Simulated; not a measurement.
# V_Cl in Li₂ZnCl₄: formation energy and charge states

A Cl vacancy (V_Cl) in Li₂ZnCl₄ (Fd3̄m), in a supercell of 56 atoms, by PBEsol. Formation energies are given with chemical potentials of the pure elements. For Cl this is the Cl-rich limit, where the defect costs the most; other conditions shift all charge states alike. The solid line is the lowest formation energy, dotted lines continue each charge state, and the slope is the charge.

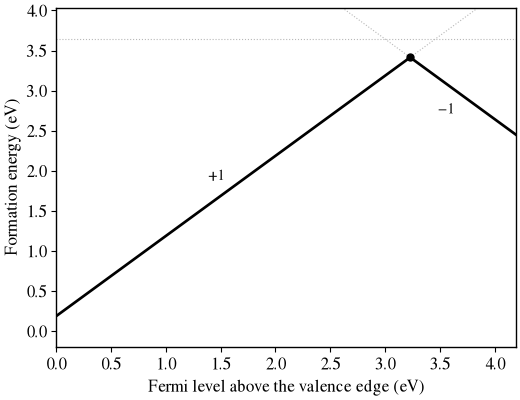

From the valence edge to the conduction edge the lowest charge state goes +1 → −1. The transition level is ε(+1/−1) = 3.23 eV above the valence edge. 0 is never the lowest state: the defect goes from +1 straight to −1, which is called negative-U behaviour.

Charge states from +1 to −1 were run. The corrections for finite cell size reach 0.44 eV. PBEsol gives a gap of 4.19 eV, probably less than the measured one, and it can misplace deep levels by an eV or more. The host's structure is taken as given; whether Li₂ZnCl₄ has it at room conditions isn't tested.

Values given without a source come from calculations.

Measured cost of this study's runs, whether or not they are used above, all on 4 threads of Arm Neoverse V2, shared host:

| run | level | formula | atoms | charge | k-mesh | cutoff | wall time |
| --- | --- | --- | --- | --- | --- | --- | --- |
| cell relaxation | PBEsol | Li2ZnCl4 | 14 | 0 | 5×5×5 | 420 eV | 8.8 s |
| DFPT phonons | PBEsol | Li2ZnCl4 | 14 | 0 | 4×4×4 | 420 eV | 2.2 min |
| relaxation of atoms | PBEsol | Li16Zn8Cl31 | 55 | -1 | 1×1×1 | 420 eV | 54 s |
| relaxation of atoms | PBEsol, spin-polarised | Li16Zn8Cl31 | 55 | 0 | 1×1×1 | 420 eV | 51 s |
| relaxation of atoms | PBEsol | Li16Zn8Cl31 | 55 | +1 | 1×1×1 | 420 eV | 35 s |
| relaxation of atoms | PBEsol | Li2ZnCl4 | 56 | 0 | 1×1×1 | 420 eV | 15 s |
| SCF, from a saved state | PBEsol | Li16Zn8Cl31 | 55 | -1 | 1×1×1 | 420 eV | 5.2 s |
| SCF and fields at the nuclei, from a saved state | PBEsol, spin-polarised | Li16Zn8Cl31 | 55 | 0 | 1×1×1 | 420 eV | 17 s |
| SCF, from a saved state | PBEsol | Li16Zn8Cl31 | 55 | +1 | 1×1×1 | 420 eV | 5.3 s |
| SCF | PBEsol | Li2ZnCl4 | 56 | 0 | 1×1×1 | 420 eV | 13 s |
| place-levels (post-processing) | PBEsol | Li16Zn8Cl31 | 55 | 0 | – | – | 0.27 s |

Each time is that of one step. Some steps read the files of earlier runs, which need not all be listed here.
